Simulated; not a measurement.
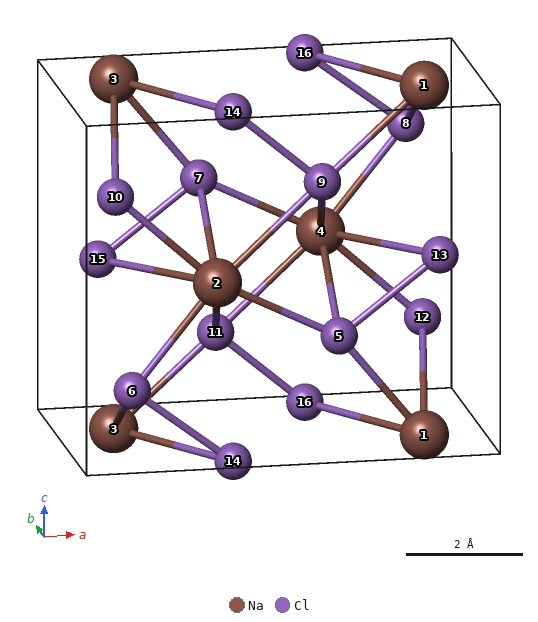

Fig. 1: The input geometry (ball-and-stick view of the cell of the calculation, seen slightly off an axis; atoms are numbered from 1 in the order of the input). An atom can appear more than once, as a periodic image.

## Band-structure calculation of NaCl3

System: NaCl3 (16 atoms in the cell).
Method: DFT PBEsol, scalar-relativistic, plane waves, PAW, no spin polarisation.

The structure derives from a Materials Project entry. Figures and captions count atoms from 1; the log counts them from 0 in places.

Log
```
scf.n_extra_bands = 6 over 60 filled bands (N_el = 120.0): the run solves 66 bands
Engine: dft, x86_64-unknown-linux-gnu
Pseudopotentials: kind: paw
Pseudopotential: Na, paw, valence charge 9, recommended cutoff 420 eV (normal), Na.paw
Pseudopotential: Cl, paw, valence charge 7, recommended cutoff 420 eV (normal), Cl.paw
Functional definition: PBEsol
  exchange = pbesol_x
  correlation = pbesol_c
Crystal: 16 atoms, lattice volume = 199.904 Å³
Basis set: ecut = 420 eV, 3923 PW (Γ), exchange–correlation on 100×60×90 points (8 copies of the dense FFT grid, shifted against one another)
Bands: 66, of which v1, the nominal top of the filled ones, is band 60 counted from 1 (59 counted from 0)
Symmetry: 8 space group operations
Space group: Pnma (ITA 62), of the structure as read, at distance tolerance 5.8e-5 Å
k-points: 48 of 144
Non-local potential: Na, projectors of the file, l = 0: 3, l = 1: 2, l = 2: 1
Non-local potential: Cl, projectors of the file, l = 0: 2, l = 1: 2, l = 2: 2
PAW form: soft (Blöchl's): semilocal exchange-correlation on the pseudo side does not see the compensation charge
PAW frozen core: Na, regenerated for the run's functional, and the local potential with it (the file was generated under x = pbe(κ = 0.804, μ = 0.2195149727645171), c = pbe(β = 0.06672455060314922))
PAW frozen core: Cl, regenerated for the run's functional, and the local potential with it (the file was generated under x = pbe(κ = 0.804, μ = 0.2195149727645171), c = pbe(β = 0.06672455060314922))
PAW one-centre angular grid: Na, 110 points (default); XC on 64 Gauss nodes
PAW one-centre angular grid: Cl, 110 points (default); XC on 64 Gauss nodes
Initial density: superposition of atomic densities (neutral atoms: chi_scale 0, normalization atom), corrected by the library's trained network
Initial wavefunctions: pseudopotential atomic-orbital guess
Functional: x = pbesol(κ = 0.804, μ = 0.12345679012345678), c = pbesol(β = 0.046)
SCF iter   1: F=—  HF=-18631.743687 eV  |F-HF|=—  |Δ(HF+E_count)|=         —  Δρ=8.74e-3  dr2=1.32e-1  ethr=1.77e-3  ⟨swp⟩=8.2  Hψ=14309  notcnv=0
preconditioner: auto → Resta (q_TF=auto, 2.506 Å⁻¹)  ε∞=4.8  [insulator: Δε(μ)=1.607 eV  Ē_g=14.210 eV  σ=0.020 eV  W_gap=1.00  n_scr=54 (ndim 8)  ℏωp=27.8 eV  f_vac=0.000  D(μ)=0.00/eV (n_scr^D=0)  ε∞_Penn≈4.8]
SCF iter   2: F=—  HF=-18631.698161 eV  |F-HF|=—  |Δ(HF+E_count)|=   4.55e-2  Δρ=4.34e-3  dr2=3.05e-2  ethr=1.10e-4  ⟨swp⟩=3.0  Hψ=5678  notcnv=0  defer=96
SCF iter   3: F=—  HF=-18631.690389 eV  |F-HF|=—  |Δ(HF+E_count)|=   7.77e-3  Δρ=6.45e-4  dr2=6.09e-4  ethr=2.54e-5  ⟨swp⟩=2.0  Hψ=5224  notcnv=0  defer=96
SCF iter   4: F=—  HF=-18631.690458 eV  |F-HF|=—  |Δ(HF+E_count)|=   6.82e-5  Δρ=2.11e-4  dr2=7.16e-5  ethr=5.07e-7  ⟨swp⟩=2.0  Hψ=5752  notcnv=0  defer=96
SCF iter   5: F=—  HF=-18631.690225 eV  |F-HF|=—  |Δ(HF+E_count)|=   2.32e-4  Δρ=4.82e-5  dr2=6.09e-6  ethr=5.97e-8  ⟨swp⟩=2.9  Hψ=6043  notcnv=0  defer=96
SCF iter   6: F=—  HF=-18631.690225 eV  |F-HF|=—  |Δ(HF+E_count)|=   5.68e-7  Δρ=1.26e-5  dr2=3.40e-7  ethr=5.08e-9  ⟨swp⟩=2.1  Hψ=5359  notcnv=0  defer=96
SCF iter   7: F=-18631.690224 eV  HF=-18631.690224 eV  |F-HF|=7.89e-9  |Δ(HF+E_count)|=   5.82e-8  Δρ=2.92e-6  dr2=1.56e-8  ethr=8.33e-11  ⟨swp⟩=8.6  Hψ=12506  notcnv=0
SCF 1 converged in 7 iterations: F = -18631.690224 eV  dr2 = 1.56e-8
  greatest PAW one-centre occupation: 0.999 electrons in one spin orbital (limit 2), on the Na atom at site 3 (counted from 0), in its partial waves of l = 0
NSCF: frozen V_eff on 148 k-points
SCF converged after 7 iterations
Free energy (F): -18631.690224 eV
Harris-Foulkes:  -18631.690224 eV  (|F-HF|=7.89e-9)
Internal energy: -18631.690224 eV  (E = F + TS)
E sigma→0 (E₀):  -18631.690224 eV
Fermi energy:    11.238462 eV
--- Per-component energies (eV) ---
  E_band       = -301.590022
  E_kinetic    = 2513.938052
  E_local      = -5672.587530  (includes V_loc(G=0)·N_el)
  E_nonlocal   = 824.680487
  E_hartree    = 1930.095648
  E_xc         = -1466.663779
  E_vxc        = -1710.507661  (∫ρ·V_xc dr)
  E_paw        = -8712.318004  (= ΣΔE_a)
  E_vpaw       = -117.298759  (= ΣTr[D̂ρ^β])
  E_aug_tail   = 0.001084  (compensation charges beyond the density's cutoff)
  E_ewald      = -8049.996144
  E_core_change = 1.159960  (= ΣΔE_core)
  E_smearing   = -0.000000  (= −TS)
  E_closure    = -0.000000  (closes the sum)
  Σ components = -18631.690224   (vs F -18631.690224, Δ=0.00e0)
--- Forces (eV/Å), atoms counted from 1 ---
  atom   1  Na    -0.00005019     0.00000000    -0.00033198
  atom   2  Na    -0.00005019     0.00000000     0.00033198
  atom   3  Na     0.00005019    -0.00000000     0.00033198
  atom   4  Na     0.00005019     0.00000000    -0.00033198
  atom   5  Cl     0.00086306     0.00000000    -0.00056071
  atom   6  Cl     0.00086306     0.00000000     0.00056071
  atom   7  Cl    -0.00086306     0.00000000     0.00056071
  atom   8  Cl    -0.00086306     0.00000000    -0.00056071
  atom   9  Cl    -0.00080864     0.00000000     0.00052287
  atom  10  Cl    -0.00080864    -0.00000000    -0.00052287
  atom  11  Cl     0.00080864     0.00000000    -0.00052287
  atom  12  Cl     0.00080864    -0.00000000     0.00052287
  atom  13  Cl     0.00159567     0.00000000     0.00088711
  atom  14  Cl     0.00159567     0.00000000    -0.00088711
  atom  15  Cl    -0.00159567     0.00000000    -0.00088711
  atom  16  Cl    -0.00159567     0.00000000     0.00088711
  max |Σ_I F_I| component: 2.63e-18 eV/Å
--- Stress (GPa, compression-positive) ---
       54.387008       0.000000       0.000000
        0.000000      54.394199       0.000000
        0.000000       0.000000      54.373838
  P = ⅓ Tr σ = 54.3850 GPa (543.850 kbar)
--- Band table (eV; the first three rows and the last of 48) ---
  k-point 0: bands = ["-39.6842", "-39.6831", "-39.6756", "-39.6749", "-11.9535", "-11.9474", "-11.8986", "-11.8701", "-11.8699", "-11.8691", "-11.8562", "-11.8504", "-11.8320", "-11.8249", "-11.8074", "-11.7963", "-9.1214", "-7.8580", "-7.0249", "-6.6981", "-5.9335", "-5.5976", "-5.3961", "-4.0308", "-3.9415", "-3.2217", "-2.7812", "-2.7577", "2.0568", "2.2902", "2.6458", "3.0687", "3.3500", "3.9299", "4.7740", "4.9783", "5.1423", "5.3614", "5.3921", "6.0001", "6.1362", "6.6557", "6.6600", "6.7008", "6.9752", "7.3821", "7.7462", "7.8926", "7.9642", "8.2412", "8.2641", "8.2859", "8.5474", "8.5769", "9.0961", "9.2537", "9.5229", "9.6465", "10.0761", "10.3538", "12.9164", "13.0911", "13.8941", "14.0695", "15.6671", "16.5346"]
  k-point 1: bands = ["-39.6841", "-39.6832", "-39.6755", "-39.6749", "-11.9574", "-11.9362", "-11.9044", "-11.8720", "-11.8698", "-11.8690", "-11.8572", "-11.8571", "-11.8308", "-11.8249", "-11.8067", "-11.7971", "-9.0495", "-7.9619", "-6.9949", "-6.6891", "-5.9696", "-5.7565", "-5.1655", "-4.1493", "-3.8846", "-3.1528", "-2.8154", "-2.7635", "2.0168", "2.3783", "2.7050", "3.2178", "3.3618", "3.7900", "4.7922", "5.0671", "5.1899", "5.4261", "5.5121", "5.5708", "6.1810", "6.3621", "6.4543", "6.7297", "6.7706", "6.8647", "7.6823", "7.8564", "8.4029", "8.4300", "8.4403", "8.5814", "8.6479", "8.9579", "8.9970", "9.2497", "9.5547", "9.8550", "10.0042", "10.2541", "12.7478", "12.8437", "13.7137", "13.9505", "15.6937", "16.5362"]
  k-point 2: bands = ["-39.6839", "-39.6834", "-39.6754", "-39.6751", "-11.9537", "-11.9203", "-11.9186", "-11.8817", "-11.8708", "-11.8668", "-11.8665", "-11.8596", "-11.8287", "-11.8253", "-11.8046", "-11.7991", "-8.8474", "-8.2277", "-6.9023", "-6.6963", "-6.0260", "-5.9081", "-4.8752", "-4.3845", "-3.6817", "-3.1255", "-2.8791", "-2.7884", "2.0920", "2.5119", "2.8781", "3.3672", "3.4209", "3.4799", "4.7942", "5.2406", "5.2805", "5.2949", "5.6145", "5.6201", "5.8279", "6.0506", "6.0577", "6.3455", "6.5977", "6.7449", "7.3350", "8.0410", "8.2083", "8.6477", "8.6713", "8.8746", "8.9406", "9.2903", "9.3398", "9.6414", "9.7955", "10.0004", "10.0049", "10.2397", "12.3190", "12.3263", "13.3399", "13.5580", "15.9423", "16.6560"]
  k-point 47: bands = ["-39.6793", "-39.6793", "-39.6793", "-39.6793", "-11.9606", "-11.9606", "-11.9606", "-11.9606", "-11.8586", "-11.8586", "-11.8586", "-11.8586", "-11.8106", "-11.8106", "-11.8106", "-11.8106", "-7.5988", "-7.5988", "-7.5988", "-7.5988", "-5.4306", "-5.4306", "-5.4306", "-5.4306", "-3.1931", "-3.1931", "-3.1931", "-3.1931", "2.0673", "2.0673", "2.0673", "2.0673", "4.4831", "4.4831", "4.4831", "4.4831", "5.6979", "5.6979", "5.6979", "5.6979", "6.3265", "6.3265", "6.3265", "6.3265", "7.3738", "7.3738", "7.3738", "7.3738", "8.6701", "8.6701", "8.6701", "8.6701", "9.1130", "9.1130", "9.1130", "9.1130", "10.1192", "10.1192", "10.1192", "10.1192", "13.5606", "13.5606", "13.5606", "13.5606", "17.9775", "17.9775"]
```

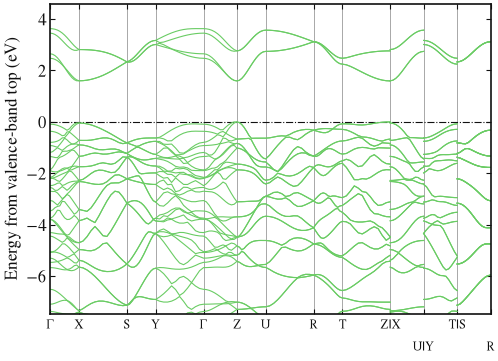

Fig. 2: Band structure along Γ–X–S–Y–Γ–Z–U–R–T–Z|X–U|Y–T|S–R, with energies from the valence-band top. There is a gap of 1.59 eV on this path, direct, at Z.

This output came from the following input.

The input
```yaml
crystal:
  lattice:
    - [7.2884378422, 0.0, 0.0]
    - [0.0, 4.3770375214, 0.0]
    - [0.0, 0.0, 6.2662408475]
  atoms:
    - { symbol: Na, position: [0.845850345, 0.25, 0.0170279491] }
    - { symbol: Na, position: [0.345850345, 0.25, 0.4829720509] }
    - { symbol: Na, position: [0.154149655, 0.75, 0.9829720509] }
    - { symbol: Na, position: [0.654149655, 0.75, 0.5170279491] }
    - { symbol: Cl, position: [0.6402061114, 0.25, 0.3128043756] }
    - { symbol: Cl, position: [0.1402061114, 0.25, 0.1871956244] }
    - { symbol: Cl, position: [0.3597938886, 0.75, 0.6871956244] }
    - { symbol: Cl, position: [0.8597938886, 0.75, 0.8128043756] }
    - { symbol: Cl, position: [0.59952303, 0.25, 0.7563381411] }
    - { symbol: Cl, position: [0.09952303, 0.25, 0.7436618589] }
    - { symbol: Cl, position: [0.40047697, 0.75, 0.2436618589] }
    - { symbol: Cl, position: [0.90047697, 0.75, 0.2563381411] }
    - { symbol: Cl, position: [0.8838691589, 0.25, 0.5299942197] }
    - { symbol: Cl, position: [0.3838691589, 0.25, 0.9700057803] }
    - { symbol: Cl, position: [0.1161308411, 0.75, 0.4700057803] }
    - { symbol: Cl, position: [0.6161308411, 0.75, 0.0299942197] }
basis:
  ecutwfc: 420
kpoints:
  mp_grid: { grid: [4, 6, 6] }
  band_path:
    path:
      - [[0.0, 0.0, 0.0], [0.5, 0.0, 0.0], [0.5, 0.5, 0.0], [0.0, 0.5, 0.0], [0.0, 0.0, 0.0], [0.0, 0.0, 0.5], [0.5, 0.0, 0.5], [0.5, 0.5, 0.5], [0.0, 0.5, 0.5], [0.0, 0.0, 0.5]]
      - [[0.5, 0.0, 0.0], [0.5, 0.0, 0.5]]
      - [[0.0, 0.5, 0.0], [0.0, 0.5, 0.5]]
      - [[0.5, 0.5, 0.0], [0.5, 0.5, 0.5]]
    npoints: 12
hamiltonian:
  xc: pbesol
scf:
  occupations: { method: gaussian, width: 0.02 }
  n_extra_bands: 6
output:
  forces: true
  stress: true
  eigenvalues: true
```

Launch command:
```bash
dft run input.yaml --threads 8 --pin off --max-ram 22528MiB --backend cpu --events-out ev --progress --plain --runs-dir out
```

Summary

| quantity | value |
| --- | --- |
| outcome | converged |
| space group (tolerance 0.01 Å) | Pnma (62) |
| electrons treated | 120 |
| free energy | −18631.6902 eV |
| Fermi energy | 11.238 eV |
| gap on the k-point mesh | 1.59 eV |
| gap on the band path | 1.59 eV |
| pressure | 54.39 GPa |
| largest force (length of the vector) | 0.002 eV/Å |
| hardware | 8 threads of Intel Xeon @ 2.50GHz (Skylake/Cascade Lake), 189 GiB of memory available, shared host |
| wall time | 22 s (CPU time 2.7 min) |
| peak memory | 1.4 GiB |

The cell is under a pressure of 54 GPa at this level, so it is not at its equilibrium volume.
